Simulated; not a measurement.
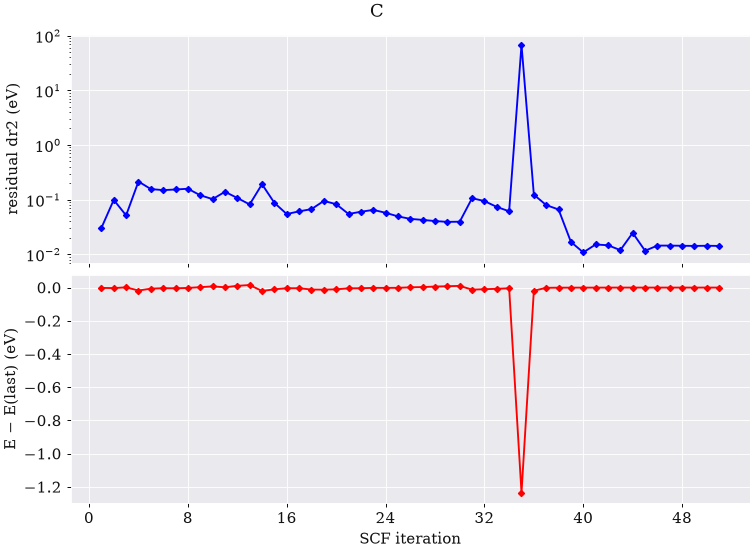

The plot shows the SCF iterations of a calculation: density residual dr2, Harris–Foulkes energy less its last value. The starting density is a sum of atomic densities corrected by a trained network.

Program: an electronic-structure code.

```
crystal:
  lattice:
    - [2.4665086558, 0.0, 0.0]
    - [-1.2332543279, 2.1360591546, 0.0]
    - [0.0, 0.0, 58.6655500286]
  atoms:
    - { symbol: C, position: [0.0, 0.0, 0.1278433424] }
    - { symbol: C, position: [0.6666666667, 0.3333333333, 0.1278461324] }
    - { symbol: C, position: [0.0, 0.0, 0.4625115] }
    - { symbol: C, position: [0.3333333333, 0.6666666667, 0.4625087099] }
    - { symbol: C, position: [0.0, 0.0, 0.5374885] }
    - { symbol: C, position: [0.6666666667, 0.3333333333, 0.5374912901] }
    - { symbol: C, position: [0.0, 0.0, 0.8721566576] }
    - { symbol: C, position: [0.3333333333, 0.6666666667, 0.8721538676] }
basis:
  ecutwfc: 420
kpoints:
  mp_grid: { grid: [15, 15, 1] }
hamiltonian:
  xc: pbe
scf:
  occupations: { method: gaussian, width: 0.1 }
  n_extra_bands: 1
output:
  forces: true
  stress: true
  eigenvalues: true
efield:
  axis: 3
  dipole_correction: true
  ramp_width: 0.04
```

Command:
```bash
dft run input.yaml --threads 1 --pin off --max-ram 2560MiB --backend cpu --events-out ev --progress --plain --runs-dir out
```

Was self-consistency reached?

It did not finish: the time limit cut it off after 51 iterations. After 1 sharp jump up on the way, the residual stalls around 0.01 from about step 39 on. After iteration 34 the program gave up density mixing and went on by direct minimisation of the free energy. From the first spectrum the program read the system as an insulator and chose the LDOS preconditioner.

Run time: the PBE single point behind this (8 atoms in its input) was stopped at its time limit after 3.2 min of wall time on one thread of Intel Xeon 6975P-C (Granite Rapids), with a peak memory of 0.61 GiB. The host was shared with other jobs. The program was a development build.
